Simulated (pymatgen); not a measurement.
# Reading strain from powder lines: NaSr₄B₃N₆

NaSr₄B₃N₆ in the cubic space group Im3̄m, a = 7.568 Å. Kinematic patterns for Cu Kα radiation (1.5418 Å), computed for this cell and for copies with all axes scaled by +1.0 % and +2.0 %.

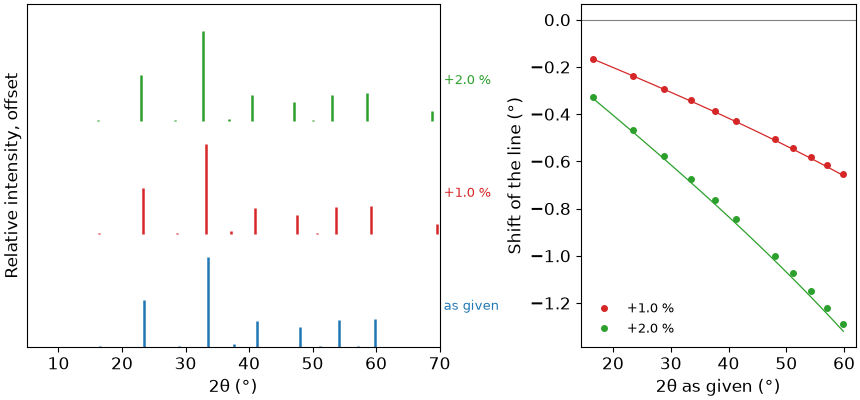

When every axis grows by 2.0 %, (110) at 16.57° moves by −0.33° and (422) at 59.87° by −1.29°. Differentiating Bragg's law gives Δ(2θ) = −2 tan θ · Δd/d (the curves on the right), so the same strain shifts lines at high angles most. That's why lattice constants are best taken from them.

Wall times of the underlying runs (pymatgen, X-ray powder pattern, NaSr4B3N6): 3 runs, 2.7 to 2.8 s each, on 1 thread of Arm Neoverse N1, shared host.
